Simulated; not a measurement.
# Si_Zn (0) in a 72-atom cell of ZnO (P6_3mc), part 2 of 2

Wanted: the geometry of Si_Zn at charge 0 in ZnO (P6_3mc), and the states that it brings. We take a cell of 72 host atoms with 1 Zn taken out and 1 Si put in.

Plane-wave PAW DFT, r2SCAN; relaxation and single points of a defect supercell.

So far: The structure; Relaxation, r2SCAN.

## 2. Relaxation, r2SCAN (continued)

Level of this step: plane-wave PAW DFT, r2SCAN; relaxation of all atoms of a defect supercell; PAW set soft_1.

The steps of the relaxation:

```csv
step,energy less that of the first step (eV),largest force component (eV/Å)
1,0.0000,2.1586
2,-0.9975,2.3639
3,-3.3936,2.3833
4,-3.5959,2.9933
5,-4.0973,0.1719
6,-4.1010,0.2314
7,-4.1056,0.0206
8,-4.1057,0.0144
```

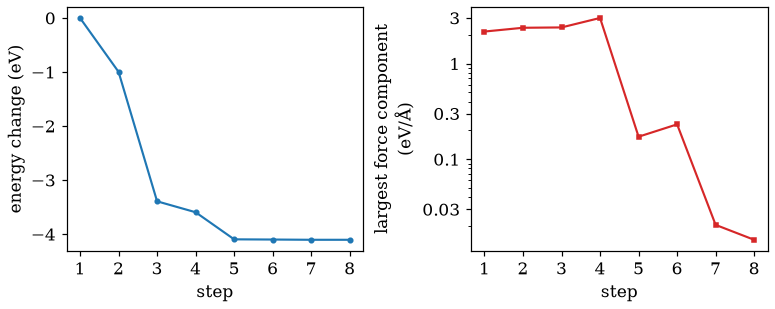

Energy and largest force along the relaxation.

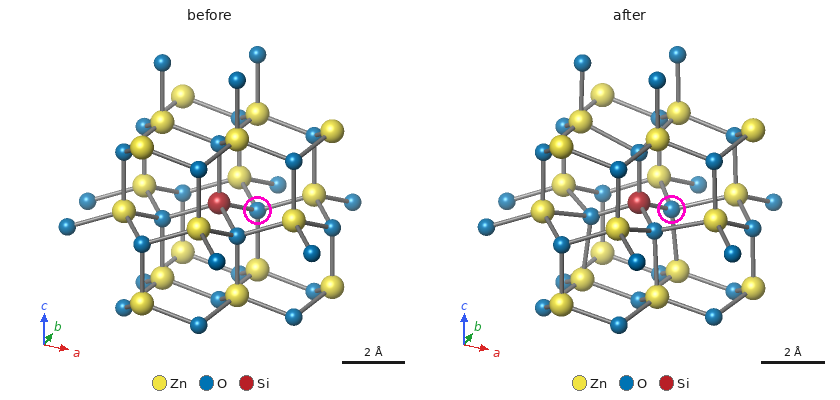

Before and after: the atoms that start within 5 Å of the centre. O43, which moves most, is ringed if it is among them.

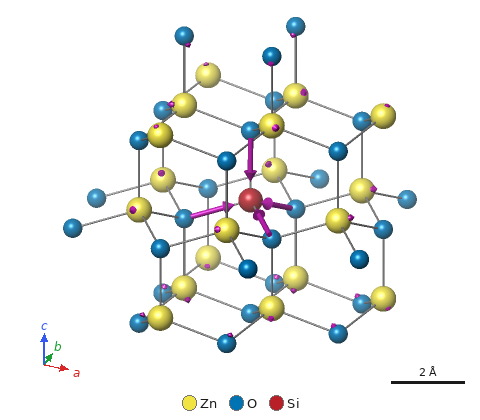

Displacements in the relaxation from the typed sites near the centre, exaggerated, the mean shift taken out; the longest in the cell stands for 0.31 Å.

The atoms that moved most (Å, from the sites as typed, ahead of the random displacement, the mean shift of all atoms taken out):

```csv
atom,dx,dy,dz,length
O43,0.000,-0.298,0.100,0.315
O11,0.257,0.147,0.100,0.313
O35,-0.254,0.146,0.102,0.311
O40,-0.002,0.001,-0.301,0.301
Zn45,-0.002,0.047,0.002,0.047
Zn13,-0.040,-0.023,0.001,0.046
Zn6,0.009,-0.043,0.009,0.045
Zn70,0.041,0.013,0.010,0.044
```

The largest force component ends at 0.0144 eV/Å, within the tolerance of 0.02 eV/Å. The energy fell by 4.11 eV, counted from the randomly displaced start.

Neighbours of Si38 at the end:

```csv
atom,distance (Å)
O11,1.662
O43,1.662
O40,1.663
O35,1.664
Zn13,3.222
Zn37,3.222
Zn45,3.225
Zn33,3.240
Zn9,3.243
Zn41,3.244
O36,3.251
Zn30,3.264
Zn14,3.265
Zn46,3.265
Zn6,3.266
Zn62,3.267
```

## 3. Single point on the relaxed structure

The relaxed structure is kept and the sampling changed to a 2×2×2 shifted mesh. This run also reports how far each state near the gap is spread.

The sampling is now a 2×2×2 shifted mesh.

q0.point/input.yaml

```yaml
crystal:
  checkpoint: "../q0.relax.run"
  host: checkpoint
basis:
  ecutwfc: 500
  xc_grid: 2
hamiltonian:
  xc: r2scan
  pseudopotentials: { kind: paw, paw: { folder: soft_1 } }
kpoints:
  mp_grid: { grid: [2, 2, 2], shift: [0.5, 0.5, 0.5] }
scf:
  occupations: { method: fermi_dirac, width: 0.01 }
  max_iter: 100
output:
  forces: true
  eigenvalues: true
  charged_corrections:
    epsilon: [5.3, 5.3, 5.34]
    static_epsilon: [10.07, 10.07, 10.93]
    defect_position: [0.444444, 0.555556, 0.500209]
  eigenstates: { localisation: true }
  populations: true
  band_densities: [{ bands: [v1, v1] }, { bands: [c1, c1] }]
  write_density: true
  write_potential: true
  volumetric_format: npy
checkpoint:
  read: "../q0.relax.run"
  write: "../q0.point.run"
  compress: false
  write_wavefunctions: false
  write_every: 100000
```

On the command line:

```sh
$ dft run input.yaml --threads 4 --pin off --max-ram 15073MiB --backend cpu --events-out ev --progress --plain --runs-dir out
```

Numbers of over 12 decimals in the logs are rounded to 6 here.

The log of the run:

```text
[...]
crystal.checkpoint: the structure is that of <dir>, a `relax` run, at its step 8: its result, under r2scan at a charge of 0 e; 72 atoms read, 0 with a starting moment; crystal.structure_sha256 for this input is
[...]
Crystal: 72 atoms, lattice volume = 850.248 Å³
Basis set: ecut = 500 eV, 21561 PW (Γ), exchange–correlation on 144×144×160 points (8 copies of the dense FFT grid, shifted against one another)
Bands: 392, of which v1, the nominal top of the filled ones, is band 320 counted from 1 (319 counted from 0)
Symmetry: 1 space group operations
[...]
k-points: 4 of 8 (time reversal used)
[...]
Stability of the state it starts from, as read at its close in the unpolarized treatment: not read negative (Ritz values of 1 − χ₀K, real part plus size of imaginary part, from 0.97 to 1.1, by its mixing steps under no symmetry)
[...]
SCF iter   7: F=-137532.309463 eV  HF=-137532.309463 eV  |F-HF|=1.87e-8  |Δ(HF+E_count)|=   3.78e-9  Δρ=2.61e-6  dr2=4.65e-8  dr2_τ=4.12e-9  ethr=1.56e-11  ⟨swp⟩=10.0  Hψ=10325  notcnv=0
SCF 1 converged in 7 iterations: F = -137532.309463 eV  dr2 = 4.65e-8
[...]
SCF converged after 7 iterations
Free energy (F): -137532.309463 eV
[...]
Internal energy: -137532.309463 eV  (E = F + TS)
E sigma→0 (E₀):  -137532.309463 eV
Fermi energy:    9.778956 eV
[...]
--- Forces (eV/Å), atoms counted from 1 ---
  atom   1  Zn    -0.00619659    -0.00174201    -0.00159523
  atom   2  Zn     0.00678025    -0.00784844    -0.00041948
  [... 6 atoms left out ...]
  atom   9  Zn    -0.00971438     0.00625321     0.00789986
  [... 1 atom left out ...]
  atom  11  O      0.00402910    -0.00968529     0.00383998
  [... 1 atom left out ...]
  atom  13  Zn    -0.01489709     0.00090801     0.00918982
  [... 19 atoms left out ...]
  atom  33  Zn    -0.00789347     0.00635923    -0.00527316
  [... 1 atom left out ...]
  atom  35  O     -0.02310520     0.01305341     0.00715244
  [... 2 atoms left out ...]
  atom  38  Si     0.00628409     0.00868987    -0.01026906
  [... 1 atom left out ...]
  atom  40  O      0.00572240    -0.00546416    -0.02204832
  atom  41  Zn    -0.00650594     0.00021101    -0.00289954
  [... 1 atom left out ...]
  atom  43  O      0.01376891     0.00577797     0.00640402
  [... 1 atom left out ...]
  atom  45  Zn    -0.00380347    -0.00207973     0.01421206
  [... 27 atoms left out ...]
  max |Σ_I F_I| component: 5.55e-3 eV/Å
--- Band table (eV) ---
[...]
[... further k-points left out ...]
--- Löwdin populations: 72 sites ---
  site symbol       q [e]
     0     Zn     10.5417
     1     Zn     10.5463
  [... 6 atoms left out ...]
     8     Zn     10.5522
  [... 1 atom left out ...]
    10      O      7.0473
  [... 1 atom left out ...]
    12     Zn     10.5501
  [... 19 atoms left out ...]
    32     Zn     10.5534
  [... 1 atom left out ...]
    34      O      7.0480
  [... 2 atoms left out ...]
    37     Si      2.4299
  [... 1 atom left out ...]
    39      O      7.0520
    40     Zn     10.5522
  [... 1 atom left out ...]
    42      O      7.0475
  [... 1 atom left out ...]
    44     Zn     10.5502
  [... 27 atoms left out ...]
  spilling = 0.009249 (of n_electrons = 640.000000)
--- Band densities, each state counted as filled ---
  window                                       electrons  max residual (eV)  cut levels
  bands: [v1, v1]                               2.000000             1.5e-9           0
  bands: [c1, c1]                               2.000000             1.2e-4           0
```

Wall time 3.6 min (4 threads of Arm Neoverse V1, shared host); peak memory 7.3 GiB; 14 min of CPU time.

The column dr2 measures how far the density is from self-consistency, as an energy; F and HF (Harris–Foulkes) agree once it is small.

Under r2SCAN at a 2×2×2 shifted mesh the largest force component on this structure is 0.02 eV/Å.

States next to the filling edge at the first k-point, on the run's own zero (eigenstates.tsv). The participation number counts the atoms that a state is spread over, of 72; bands count from 0.

```csv
spin,band,energy (eV),occupation,participation,largest share on,share
both,314,6.477,2.00,45.4,O55,0.04
both,315,6.494,2.00,44.2,O52,0.04
both,316,6.518,2.00,46.0,O39,0.05
both,317,6.624,2.00,51.2,O20,0.04
both,318,6.734,2.00,43.3,O55,0.05
both,319,9.401,2.00,70.1,O51,0.02
both,320,10.238,0.00,56.8,Zn14,0.03
both,321,10.306,0.00,58.3,Zn30,0.03
both,322,10.567,0.00,69.0,Zn9,0.02
both,323,11.157,0.00,54.5,Zn13,0.03
both,324,11.236,0.00,56.3,O28,0.03
```

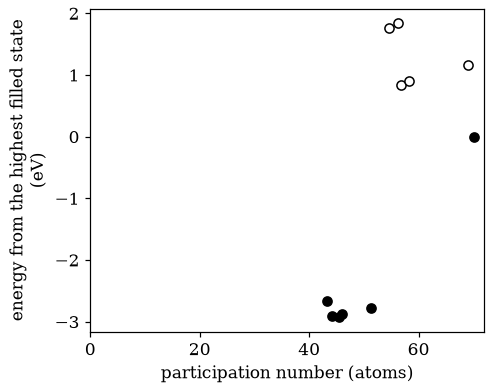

States next to the filling edge at the first k-point: energy against spread. Filled marks are occupied, open marks empty.

Under r2SCAN at the first k-point of a 2×2×2 shifted mesh, the highest filled state is spread over 70 of 72 atoms, and the lowest empty one, 0.84 eV above it, is spread over 57 of 72 atoms.

Valence electrons by atom (Löwdin), nearest atoms first, with the excess over far atoms of the same element, which can also hold differences between inequivalent host sites (the log counts sites from 0):

```csv
atom,distance from the centre (Å),electrons,excess
Si38,0.02,2.430,-
O43,1.65,7.047,-0.271
O11,1.66,7.047,-0.271
O35,1.67,7.048,-0.270
O40,1.68,7.052,-0.266
Zn41,3.23,10.552,0.006
Zn9,3.23,10.552,0.006
Zn13,3.23,10.550,0.004
```

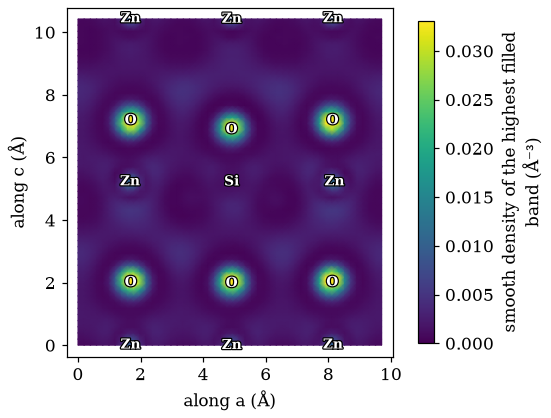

Smooth density of the highest filled band in the ac plane at fractional y = 0.556, through the centre, with atoms of Zn and O and Si within 0.45 Å of it.

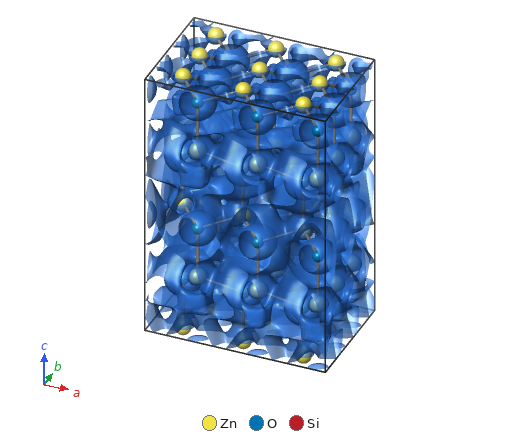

Surface of smooth density of the highest filled band = 0.0019 Å⁻³, which holds about 70 % of the integral of its size.

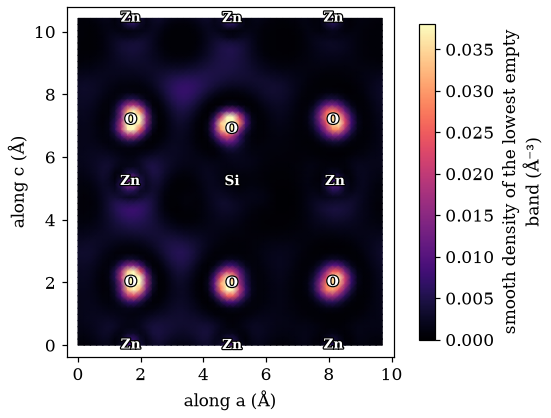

Smooth density of the lowest empty band in the ac plane at fractional y = 0.556, through the centre, with atoms of Zn and O and Si within 0.45 Å of it.

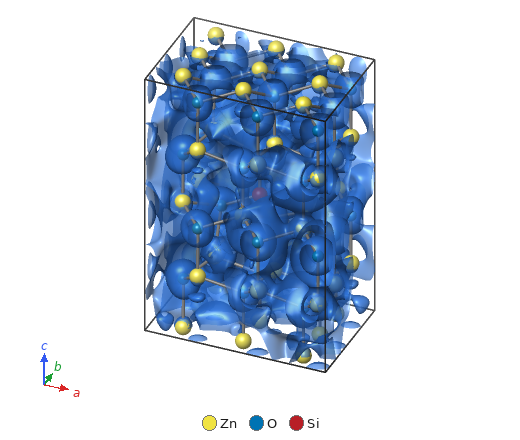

Surface of smooth density of the lowest empty band = 0.002 Å⁻³, which holds about 70 % of the integral of its size.

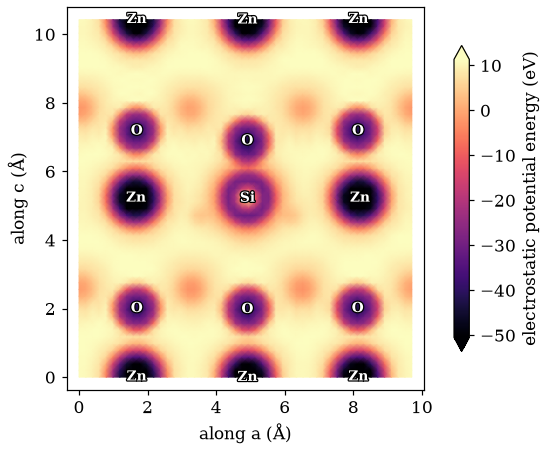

Electrostatic potential energy in the ac plane at fractional y = 0.556, through the centre, with atoms of Zn and O and Si within 0.45 Å of it. With pseudopotentials it is smooth inside the atoms' cores, unlike the true potential.

## 4. Summary of results

```json
{
  "charge": "0",
  "total moment": "none, the run has no spin polarisation",
  "energy gained in the first finished relaxation of this state as set up": "4.11 eV, from the randomly displaced start",
  "largest displacement from the ideal sites": "0.31 Å",
  "neighbours of Si38": "O 1.66, O 1.66, O 1.66, O 1.66, Zn 3.22, Zn 3.22, Zn 3.22, Zn 3.24, Zn 3.24, Zn 3.24, O 3.25, Zn 3.26, Zn 3.26, Zn 3.27 Å",
  "move of Si38 off its site": "0.02 Å",
  "highest filled state at the first k-point": "spread over 70 of 72 atoms",
  "lowest empty state at the first k-point": "0.84 eV above it, spread over 57 of 72 atoms"
}
```

What this shows: At charge 0 the cell relaxes by 4.11 eV from its start (a figure that depends in part on that start) in its first finished relaxation; after the last one (r2SCAN) atoms stand up to 0.31 Å from the ideal sites; at the first k-point the highest filled state is spread over 70 of 72 atoms and the lowest empty one lies 0.84 eV above it. The energy fell by 4.106 eV from the randomly displaced start; against the sites as typed, O43 ends farthest off, by 0.31 Å, once the mean shift is taken out. What this leaves open: r2SCAN makes the gap too small and tends to spread out bound carriers.

[Logs are printed without paths, hosts, clocks, repeated set-up lines and the standing remarks that a program may print on its own settings, such as how far it seeks lower states.]

[Hosts, paths, dates, database ids (printed as entryN), source tags and the programs' standing remarks are cut or masked in the printed files.]

[A defect's name tells the site on which it was built; relaxed atoms can leave that site.]

[For some hosts the program warned that the k-mesh of the response run may be too coarse for force constants and the static dielectric constant; such warnings are not shown here.]
